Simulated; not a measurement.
# Valence photoemission of HgBr₂: which shell makes which peak

HgBr₂ (space group P3, No. 143), with a = 7.184 Å and c = 6.827 Å. Calculated with the r²SCAN functional (a plane-wave cutoff of 500 eV and 6 × 6 × 4 k-points); the density of states was taken on 6 × 6 × 6 k-points. Each shell's density of states is weighted with its atomic cross section and its angular factor (unpolarised light, analyser at 45°) and broadened (Gaussian of 0.6 eV, Lorentzian of 0.05 eV growing by 0.08 eV per eV of depth).

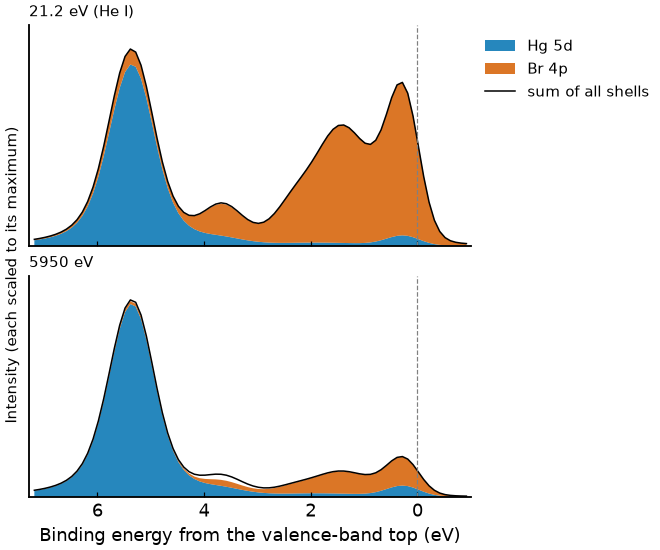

At 21.2 eV the plotted intensity is a mix of Br 4p (59 %) and Hg 5d (41 %). At 5950 eV the plotted intensity is mainly Hg 5d (78 %) with Br 4p (20 %). The share of Hg 5d grows the most on going to the higher photon energy. Between 21.2 and 5950 eV the cross section per electron falls by a factor of 130000 for Br 4p and of 17000 for Hg 5d. Deeper filled states (mostly Br 4s, near 13.9 eV) aren't shown.

Kohn–Sham levels stand in for ionisation energies here, which is an approximation. r²SCAN puts filled localised shells such as Hg 5d too high; measured ones lie deeper as a rule. Spin–orbit coupling is left out; it splits the Hg 5d level in two, over 1 eV apart. Whether HgBr₂ takes this structure at room conditions isn't tested here.

The run (SCF, fields at the nuclei and DOS, r2SCAN, HgBr2, 9 atoms, k-mesh 6×6×4, cutoff 500 eV, dense mesh 6×6×6) took 60 s on 4 threads of Arm Neoverse V2, shared host.
